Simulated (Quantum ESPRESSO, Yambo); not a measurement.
# PbO (P4/nmm): Bethe-Salpeter spectra with Yambo, part 5 of 5

Aim: the absorption spectrum of PbO (P4/nmm) with electron-hole interaction, and what each part of the kernel does.

Quantum ESPRESSO 7.5 and Yambo 5.3.0; PBE and many-body steps on it, plane waves. Known limits of the many-body steps: not at the basis limit; no spin-orbit coupling; coarse k mesh; bindings not settled in the k mesh.

So far. Step 27 (k mesh (10×10×8)): The lowest state lies at 1.943 eV, 0.152 eV under the direct gap. Step 28 (Triplet (no exchange term)): The lowest triplet lies at 1.942 eV; without spin-orbit coupling triplets are dark, so no spectrum is read.

The database entry behind the starting cell differs from later determinations by our own check (c about 1 % long), so it need not match the best structure at ambient conditions.

### 29. Spectrum in a wider window

Level of this step: Bethe-Salpeter equation on PBE with a scissors shift, plane waves, norm-conserving pseudopotentials (Yambo).

Input file bse20.in:

```
optics
bss
bse
em1s
dipoles
rim_cut
RandQpts= 1000000
RandGvec= 1 RL
Chimod= "HARTREE"
BSKmod= "SEX"
BSEmod= "resonant"
BSSmod= "h"
BSENGexx= 20 Ry
BSENGBlk= 4 Ry
% BSEQptR
 1 | 1 |
%
% BSEBands
 25 | 32 |
%
% BEnRange
 0 | 7 | eV
%
% BDmRange
 0.1 | 0.1 | eV
%
BEnSteps= 141
% BLongDir
 1 | 0 | 0 |
%
% BndsRnXs
 9 | 46 |
%
NGsBlkXs= 4 Ry
% LongDrXs
 1 | 1 | 1 |
%
% KfnQP_E
 -0.044 | 1.0 | 1.0 |
%
BSHayTrs= -0.02
FFTGvecs= 34 Ry
```

Launch:

```bash
$ OMP_NUM_THREADS=1 mpirun -n 4 yambo -F bse20.in -J bse20,bse18_W -C bse20 > bse20.log
```

What it wrote:

```text
 Yambo, version 5.3.0

 [02] CORE Variables Setup
 =========================

  [... cell, symmetries and grids as in the set-up ...]

  [02.05] Energies & Occupations
  ==============================

  [X] === General ===
  [X] Electronic Temperature                        :  0.000000  0.000000 [eV K]
  [X] Bosonic    Temperature                        :  0.000000  0.000000 [eV K]
  [X] Finite Temperature mode                       : no
  [X] El. density                                   :  0.70435E+24 [cm-3]
[...]
============================

   [08.01.07] Haydock Solver in the optics basis @q1 using the hermitian scheme
   ============================================================================

   Accuracy (requested)      : -0.020000 [o/o]

   [WARNING] [EPS_extend] Possible inaccuracy in the EPS prolungation

   [WARNING] [EPS_extend] Possible inaccuracy in the EPS prolungation

   [WARNING] [EPS_extend] Possible inaccuracy in the EPS prolungation

[...]
[WARNING] [EPS_extend] Possible inaccuracy in the EPS prolungation

   [WARNING] [EPS_extend] Possible inaccuracy in the EPS prolungation
   Iterations                :   81

 [11] Game Over & Game summary
```

Numbers from this step:

```
transitions in the window           : 12800
direct gap of the transition levels : 2.096 eV
```

Field along x; broadening 0.1 eV; transition window only. Limits: finite bands, cutoff and mesh; no spin-orbit coupling; exciton not shown settled in the k mesh. Table of ε₂ by photon energy; read off at these points:

| photon energy (eV) | BSE | no electron-hole interaction |
| --- | --- | --- |
| 0.00 | 0.0854 | 0.0573 |
| 0.50 | 0.120 | 0.0755 |
| 1.00 | 0.186 | 0.105 |
| 1.50 | 0.351 | 0.163 |
| 2.00 | 1.57 | 0.418 |
| 2.50 | 4.13 | 1.23 |
| 3.00 | 20.8 | 2.77 |
| 3.50 | 13.9 | 10.2 |
| 3.90 | 8.27 | 14.4 |
| 4.00 | 7.41 | 13.9 |
| 4.50 | 5.95 | 9.73 |
| 5.00 | 4.42 | 6.57 |
| 5.50 | 3.22 | 5.39 |
| 6.00 | 2.76 | 4.49 |
| 6.50 | 1.64 | 3.58 |
| 7.00 | 1.20 | 2.95 |

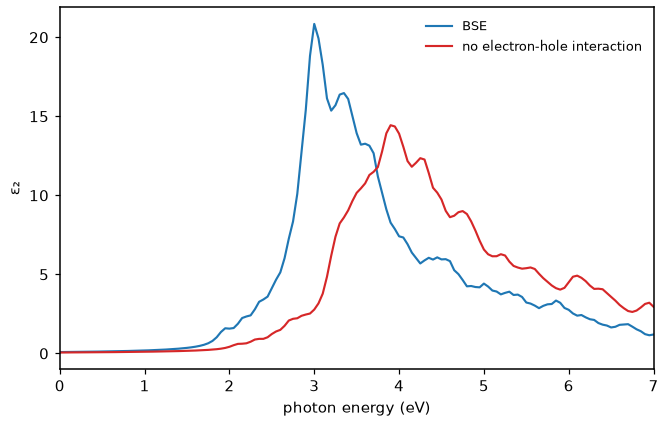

ε₂ against photon energy.

### 30. The runs together

| run | mesh | transitions | broadening (eV) | direct gap (eV) | lowest state (eV) | binding (eV) | mesh cell's term (eV) | tallest peak (eV) | height |
| --- | --- | --- | --- | --- | --- | --- | --- | --- | --- |
| excitons | 4×4×2 | 512 | 0.1 | 2.096 | 1.721 | 0.374 | 0.454 | 3.05 | 26.2 |
| triplet (no exchange term) | 4×4×2 | 512 | 0.1 | 2.096 | 1.711 | 0.385 | 0.454 | - | - |
| k mesh (4×4×4) | 4×4×4 | 1024 | 0.1 | 2.096 | 1.775 | 0.321 | 0.371 | 2.95 | 19.5 |
| triplet (no exchange term) | 4×4×4 | 1024 | 0.1 | 2.096 | 1.768 | 0.327 | 0.371 | - | - |
| k mesh (6×6×4) | 6×6×4 | 2304 | 0.1 | 2.096 | 1.841 | 0.255 | 0.292 | 3.40 | 21.2 |
| triplet (no exchange term) | 6×6×4 | 2304 | 0.1 | 2.096 | 1.838 | 0.258 | 0.292 | - | - |
| k mesh (6×6×6) | 6×6×6 | 3456 | 0.1 | 2.096 | 1.868 | 0.228 | 0.255 | 3.00 | 18.9 |
| triplet (no exchange term) | 6×6×6 | 3456 | 0.1 | 2.096 | 1.865 | 0.231 | 0.255 | - | - |
| k mesh (8×8×6) | 8×8×6 | 3456 | 0.1 | 2.096 | 1.906 | 0.190 | 0.211 | 3.20 | 19.3 |
| triplet (no exchange term) | 8×8×6 | 3456 | 0.1 | 2.096 | 1.904 | 0.192 | 0.211 | - | - |
| k mesh (10×10×8) | 10×10×8 | 3200 | 0.1 | 2.096 | 1.943 | 0.152 | 0.165 | 3.10 | 13.7 |
| triplet (no exchange term) | 10×10×8 | 3200 | 0.1 | 2.096 | 1.942 | 0.154 | 0.165 | - | - |
| spectrum in a wider window | 10×10×8 | 12800 | 0.1 | 2.096 | - | - | - | 3.00 | 20.8 |

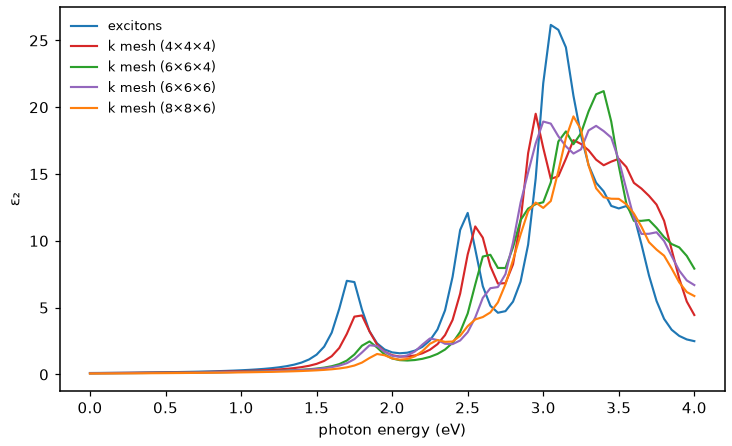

The spectra of the runs.

### 31. What came out

```json
{
 "excitons": "lowest state 1.721 eV (not settled in the k mesh)",
 "triplet (no exchange term)": "lowest state 1.904 eV (not settled in the k mesh)",
 "k mesh (4×4×4)": "lowest state 1.775 eV (not settled in the k mesh)",
 "k mesh (6×6×4)": "lowest state 1.841 eV (not settled in the k mesh)",
 "k mesh (6×6×6)": "lowest state 1.868 eV (not settled in the k mesh)",
 "k mesh (8×8×6)": "lowest state 1.906 eV (not settled in the k mesh)"
}
```

What this shows: On the 4×4×2 mesh the lowest exciton lies at 1.721 eV, 0.374 eV below the direct gap; one cell of the mesh carries a screened Coulomb term of 0.45 eV by a cubic estimate, rough for this lattice, so this binding is not shown settled. Triplet (no exchange term), against «excitons (4×4×2)»: the lowest state moves by −0.011 eV (keys changed: BSENGexx). Triplets are dark. k mesh (4×4×4), against «excitons (4×4×2)»: the lowest state moves by +0.054 eV. Triplet (no exchange term), against «k mesh (4×4×4)»: the lowest state moves by −0.007 eV (keys changed: BSENGexx). Triplets are dark. k mesh (6×6×4), against «k mesh (4×4×4)»: the lowest state moves by +0.066 eV. Triplet (no exchange term), against «k mesh (6×6×4)»: the lowest state stays within 0.01 eV (keys changed: BSENGexx). Triplets are dark. k mesh (6×6×6), against «k mesh (6×6×4)»: the lowest state moves by +0.027 eV. Triplet (no exchange term), against «k mesh (6×6×6)»: the lowest state stays within 0.01 eV (keys changed: BSENGexx). Triplets are dark. k mesh (8×8×6), against «k mesh (6×6×6)»: the lowest state moves by +0.038 eV (keys changed: BSEBands, the mesh and the band window). Triplet (no exchange term), against «k mesh (8×8×6)»: the lowest state stays within 0.01 eV (keys changed: BSENGexx). Triplets are dark. A rigid shift treats all transitions alike. In the G0W0 table the openings from the upper filled bands to the empty bands at the same k run from −0.04 to +0.44 eV (median +0.18), where the shift is −0.04 eV, so peaks stand off by such differences. Lines within a few meV of each other can be one level split by numerical noise, or distinct levels. Screening is static and electronic alone, and only transitions inside the band window count. The 4×4×2 mesh is coarse for this cell, which bears on the long-range parts of exchange and screening. Where an edge is built on 6p states of lead, bismuth or thallium, scalar-relativistic gaps usually stand too wide, by a few tenths to over one eV. The many-body steps are scalar-relativistic: spin-orbit coupling is not in them.

[Paths, hosts, dates, memory and timing lines, banners, echoed tables and standing remarks are left out of the program output.]

[Logs are printed without paths, hosts, clocks, repeated set-up lines and the standing remarks that a program may print on its own settings, such as how far it seeks lower states.]

[Runs of the session that timed out or met a known fault of the program may be left out.]

[Hosts, paths, dates, database ids (printed as entryN), source tags and the programs' standing remarks are cut or masked in the printed files.]
